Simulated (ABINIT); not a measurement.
# Excitons of AgCl (Fm-3m): kernels and approximations, part 3 of 3

Aim: the absorption spectrum of AgCl (Fm-3m) with electron-hole interaction, and what each part of the kernel does.

ABINIT 10.8.3; PBE and many-body steps on it, plane waves. Known limits of the many-body steps: not at the basis limit; d shell near the gap, gap tends to lie low; no spin-orbit coupling; coarse k mesh; bindings not settled in the k mesh.

So far. Step 12 (Empty states on the mesh, 8×8×8 mesh, 27 bands): On this mesh the gap is 0.986 eV.

## (13) Denser, shifted k mesh (8×8×8)

This step: Bethe-Salpeter equation on PBE with a scissors shift, plane waves, norm-conserving pseudopotentials.

Input file run.abi:

```
acell 3*1.0 Angstrom
rprim 
  0.000000000000 2.798500000000 2.798500000000
  2.798500000000 0.000000000000 2.798500000000
  2.798500000000 2.798500000000 -0.000000000000
ntypat 2
znucl 47 17
natom 2
typat 1 2
xred 
  0.000000000000 0.000000000000 0.000000000000
  0.500000000000 0.500000000000 0.500000000000
pp_dirpath "pseudos"
pseudos "Ag.upf, Cl.upf"
ecut 37
ngkpt 8 8 8
nshiftk 1
shiftk 0.11 0.21 0.31
kptopt 3
chksymbreak 0
istwfk *1
occopt 1
irdwfk 1
optdriver 99
bs_calctype 1
mbpt_sciss 1.209 eV
bs_loband 8
nband 15
bs_exchange_term 1
bs_coulomb_term 21
bs_coupling 0
bs_algorithm 2
bs_freq_mesh 0 10 0.1 eV
zcut 0.15 eV
ecuteps 3
ecutwfn 18.5
inclvkb 2
mdf_epsinf 5
irdden 1
bs_haydock_niter 300
bs_haydock_tol -0.02 0
indata_prefix "in"
outdata_prefix "out"
tmpdata_prefix "tmp"
```

On the command line:

```
OMP_NUM_THREADS=1 mpirun -n 8 abinit run.abi > log
```

Numbers of over 12 decimals in the logs are rounded to 6 here.

The program printed:

```text
.Version 10.8.3 of ABINIT. v10.8.2 released Aug 2026.

 Symmetries : space group Fm -3 m (#225); Bravais cF (face-center cubic)
[... echo of the input left out ...]
== DATASET  1 ==================================================================
-   mpi_nproc: 8, omp_nthreads: 1 (-1 if OMP is not activated)

--- !DatasetInfo
iteration_state: {dtset: 1, }
dimensions: {natom: 2, nkpt: 512, mband: 15, nsppol: 1, nspinor: 1, nspden: 1, mpw: 1138, }
cutoff_energies: {ecut:  18.5, pawecutdg:  -1.0, }
[...]
0.1000   3.5896   0.0034   3.0872   0.0017   3.4271   0.0027
   0.2000   3.5931   0.0069   3.0888   0.0033   3.4297   0.0053
[...]
0.8000   3.6644   0.0298   3.1226   0.0138   3.4844   0.0226
   0.9000   3.6856   0.0342   3.1325   0.0157   3.5005   0.0258

== END DATASET(S) ==============================================================
================================================================================

 -outvars: echo values of variables after computation  --------
           etotal      0.0000000000E+00
            nband          15
             nkpt         512
          spgroup         225
 [... the other variables as echoed above ...]

 Calculation completed.
```

It took 6.6 min on 8 MPI ranks of Arm Neoverse V2, shared host; peak memory 7.5 GiB; 53 min of CPU time.

Numbers from this step:

```
direct gap of the transition levels : 4.183 eV
transitions in the window           : 6144
Coulomb term of one mesh cell       : 0.2901 eV
```

The ε₂ has structure finer than the step of the table below, so its rows give means over 1 eV, whole bins alone (the curve runs from 0 to 10 eV). Peaks (eV: height): BSE 3.9: 4.75, 5.3: 8.25; no electron-hole interaction 6.1: 6.60, 7.2: 3.77; Kohn-Sham, no shift 4.9: 6.61, 6.0: 3.77.

Mean over the three Cartesian directions of q; broadening 0.15 eV; transition window only. Limits: finite bands, cutoff and mesh; d shell near the gap, gap tends to lie low; no spin-orbit coupling; exciton not shown settled in the k mesh. Table of ε₂ by photon energy; means over each step:

```csv
photon energy (eV),BSE,no electron-hole interaction,"Kohn-Sham, no shift"
1,0.0299,0.0180,0.0405
2,0.0838,0.0453,0.140
3,0.324,0.114,1.46
4,3.34,1.03,3.52
5,5.79,2.94,5.54
6,3.93,5.87,3.40
7,2.84,3.47,2.43
8,1.89,2.66,2.29
9,1.60,2.30,1.42
```

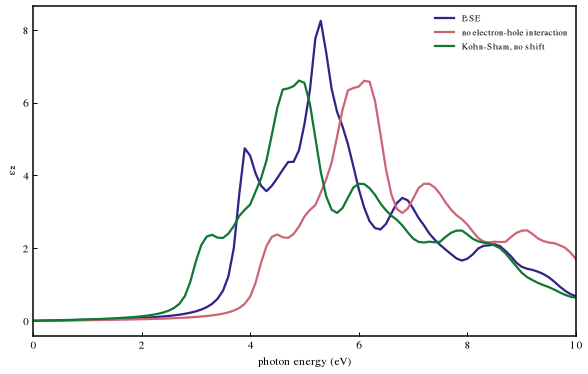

ε₂ against photon energy.

## (14) First band above the last

Changes to run.abi since step 13:

```diff
@@ -15,6 +15,6 @@
 ecut 37
-ngkpt 8 8 8
+ngkpt 4 4 4
 nshiftk 1
-shiftk 0.11 0.21 0.31
-kptopt 3
+shiftk 0 0 0
+kptopt 1
 chksymbreak 0
@@ -26,17 +26,14 @@
 mbpt_sciss 1.209 eV
-bs_loband 8
+bs_loband 16
 nband 15
 bs_exchange_term 1
-bs_coulomb_term 21
+bs_coulomb_term 11
 bs_coupling 0
-bs_algorithm 2
-bs_freq_mesh 0 10 0.1 eV
+bs_algorithm 1
+bs_freq_mesh 0 7 0.05 eV
 zcut 0.15 eV
-ecuteps 3
+ecuteps 4
 ecutwfn 18.5
 inclvkb 2
-mdf_epsinf 5
-irdden 1
-bs_haydock_niter 300
-bs_haydock_tol -0.02 0
+irdscr 1
 indata_prefix "in"
```

The program printed:

```text
.Version 10.8.3 of ABINIT. v10.8.2 released Aug 2026.

 Symmetries : space group Fm -3 m (#225); Bravais cF (face-center cubic)
================================================================================
 Values of the parameters that define the memory need of the present run
     intxc =       0    ionmov =       0      iscf =       7    lmnmax =       6
     lnmax =       6     mgfft =      30  mpssoang =       3    mqgrid =    3001
     natom =       2  nloc_mem =       1    nspden =       1   nspinor =       1
    nsppol =       1      nsym =      48    n1xccc =    2501    ntypat =       2
    occopt =       1   xclevel =       2
-    mband =          15        mffmem =           1         mkmem =           1
       mpw =        1158          nfft =       27000          nkpt =           8
================================================================================
  Rough estimation (10% accuracy) of disk space for files :
================================================================================

--------------------------------------------------------------------------------
------------- Echo of variables that govern the present computation ------------
--------------------------------------------------------------------------------
 -outvars: echo values of preprocessed input variables --------
            acell      1.8897261259E+00  1.8897261259E+00  1.8897261259E+00 Bohr

     bs_algorithm           1
     bs_freq_mesh      0.00000000E+00  2.57245255E-01  1.83746611E-03 Hartree
        bs_loband          16
      chksymbreak           0
             ecut      1.85000000E+01 Hartree
          ecuteps      4.00000000E+00 Hartree
          ecutwfn      1.85000000E+01 Hartree
-          fftalg         312
           irdscr           1
[...]
Together with 48 symmetry operations and time-reversal symmetry
 yields    64 points in the full Brillouin Zone.

 vcoul_init : cutoff-mode = AUXILIARY_FUNCTION
 q-points for optical limit:   1
     1)      0.000010    0.000020    0.000030
 setmesh: FFT mesh size selected  =    24x   24x   24
          total number of points  =        13824

 ==== Fundamental parameters for the solution of the Bethe-Salpeter equation: ====
 Algorithm: Direct diagonalization.
 Dimension of the v, W matrices,  npweps  = 113
 Cutoff for the wavefunctions,    npwwfn  = 1139
 Number of k-points in the IBZ,   nkibz   = 8
 Highest empty band included,     nband   = 15
 === Spin UP ===
 Number of resonant transitions          0
 Lowest occupied state                   16
 Highest occupied state                  13
 Lowest unoccupied state                 14
 Highest unoccupied state                15
 Minimum frequency [eV]           Emin    =   0.00
 Maximum frequency [eV]           Emax    =   7.00
 Frequency step [eV]              dE      =   0.05
 Lorentzian broadening [eV]       eta     =   0.15
 RPA L0 with KS energies and KS wavefunctions
 Scissors operator energy [eV] =          1.21
 Local fields effects (v term) included
 Excitonic effects (W term) included
 Full W_GG' included
 W is read from an external SCR file
 Resonant-only calculation (Hermitian case)

 Calculating epsilon_Macro(q-->0,w), along the following directions:
 q = (  0.971882  0.000000  0.000000) [r.l.u.]
 q = (  0.000000  0.971882  0.000000) [r.l.u.]
 q = (  0.000000  0.000000  0.971882) [r.l.u.]
 q = (  0.000000  0.841675  0.841675) [r.l.u.]
 q = (  0.841675  0.000000  0.841675) [r.l.u.]
 q = (  0.841675  0.841675  0.000000) [r.l.u.]
 Number of electrons calculated from density =   25.9693; Expected =   26.0000
 average of density, n =  0.087793
 r_s =    1.3958
 omega_plasma =   28.5815 [eV]

. Writing resonant excitonic Hamiltonian on file out_BSR; file size=   0.00 [Gb].

--- !ERROR
message: |
    Wrong number of transitions: my_hsize= 0

--- !ERROR
message: |
    Wrong number of transitions: my_hsize= 0

--- from the log ---
Wrong number of transitions: my_hsize= 0
```

Elapsed: 1.7 s, on 8 MPI ranks; peak memory 0.09 GiB.

The run stopped with an error after 1.7 s.

The program's words: Wrong number of transitions: my_hsize= 0

The fault put into this input: a window without a filled band.

## (15) The runs together

Times are wall times on 8 MPI ranks of Arm Neoverse V2, shared host, good to a factor of about two.

```csv
run,mesh,transitions,broadening (eV),direct gap (eV),lowest state (eV),binding (eV),mesh cell's term (eV),tallest peak (eV),height,time
excitons,4×4×4,1024,0.15,4.333,3.772,0.561,0.560,5.60,12.3,16 s
triplet (no exchange term),4×4×4,1024,0.15,4.333,3.701,0.632,0.560,-,-,16 s
beyond Tamm-Dancoff,4×4×4,1024,0.15,4.333,3.770,0.563,0.560,5.55,12.8,59 s
model screening,4×4×4,1024,0.15,4.333,-,-,0.580,5.60,12.4,13 s
"denser, shifted k mesh (6×6×6)",6×6×6,3456,0.15,4.160,-,-,0.387,5.30,9.03,2.3 min
"denser, shifted k mesh (8×8×8)",8×8×8,6144,0.15,4.183,-,-,0.290,5.30,8.25,6.6 min
```

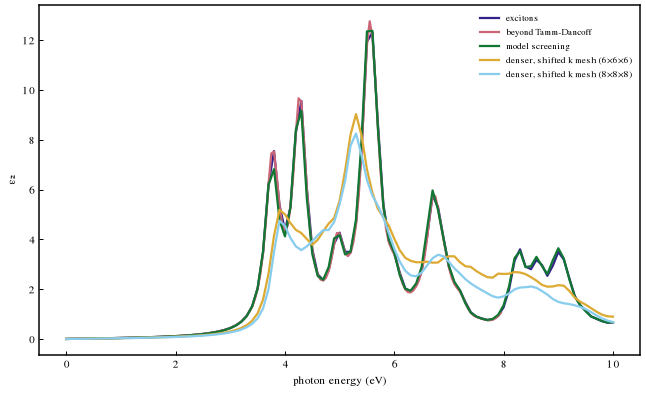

The spectra of the runs.

## (16) Results

```json
{"excitons": "lowest state 3.772 eV (not settled in the k mesh)", "triplet (no exchange term)": "lowest state 3.701 eV (not settled in the k mesh)", "beyond Tamm-Dancoff": "lowest state 3.770 eV (not settled in the k mesh)", "model screening": "tallest peak 5.6 eV", "denser, shifted k mesh (6×6×6)": "tallest peak 5.3 eV", "denser, shifted k mesh (8×8×8)": "tallest peak 5.3 eV"}
```

**Reading.** On the 4×4×4 mesh the lowest exciton lies at 3.772 eV, 0.561 eV below the direct gap; one cell of the mesh carries a screened Coulomb term of 0.56 eV, so this binding is not shown settled. The rigid shift leaves the direct gap −0.21 eV from the G0W0 value, so all exciton energies with it are off by about as much; bindings are little touched. Triplet (no exchange term), against «excitons (4×4×4)»: the lowest state moves by −0.071 eV (keys changed: bs_exchange_term and bs_freq_mesh). Triplets are dark. Beyond Tamm-Dancoff, against «excitons (4×4×4)»: the lowest state stays within 0.01 eV (keys changed: bs_coupling and bs_freq_mesh). Model screening, against «excitons (4×4×4)»: the tallest peak stays (keys changed: bs_coulomb_term, bs_algorithm, irdscr, mdf_epsinf, irdden, bs_haydock_niter and bs_haydock_tol). Denser, shifted k mesh (6×6×6), against «model screening (4×4×4)»: the tallest peak goes from 5.60 eV to 5.30 eV (keys changed: ngkpt, shiftk, kptopt and ecuteps). Denser, shifted k mesh (8×8×8), against «denser, shifted k mesh (6×6×6)»: the tallest peak stays (keys changed: ngkpt, bs_loband and the band window). For «beyond Tamm-Dancoff» the program prints the energy to 0.01 eV alone, so further digits and smaller shifts mean nothing. A rigid shift treats all transitions alike. In the G0W0 table the openings from the upper filled bands to the empty bands at the same k run from +1.07 to +1.83 eV (median +1.83), where the shift is +1.21 eV, so peaks stand off by such differences. Lines within a few meV of each other can be one level split by numerical noise, or distinct levels. Screening is static and electronic alone, and only transitions inside the band window count. The 4×4×4 mesh is coarse for this cell, which bears on the long-range parts of exchange and screening. A d shell, filled or nearly so, lies near the gap. One-shot GW converges very slowly in bands there, not always from below, and on a semilocal start the gap tends to come out low; starts rich in exact exchange can overshoot instead. The many-body steps are scalar-relativistic: spin-orbit coupling is not in them.

[Paths, hosts, dates, memory and timing lines, banners, echoed tables and standing remarks are left out of the program output.]

[Logs are printed without paths, hosts, clocks, repeated set-up lines and the standing remarks that a program may print on its own settings, such as how far it seeks lower states.]

[Runs of the session that timed out or met a known fault of the program may be left out.]

[Hosts, paths, dates, database ids (printed as entryN), source tags and the programs' standing remarks are cut or masked in the printed files.]

[G0W0 gaps are taken among the corrected bands and points alone; a level outside them can change the order at an edge.]

[Where the unnamed code stands beside ABINIT at settings called matched, ABINIT's density can come from a denser mesh and the files from another edition; pairs whose starting gaps differed by over 0.03 eV were left out, so agreement reads better than it is.]
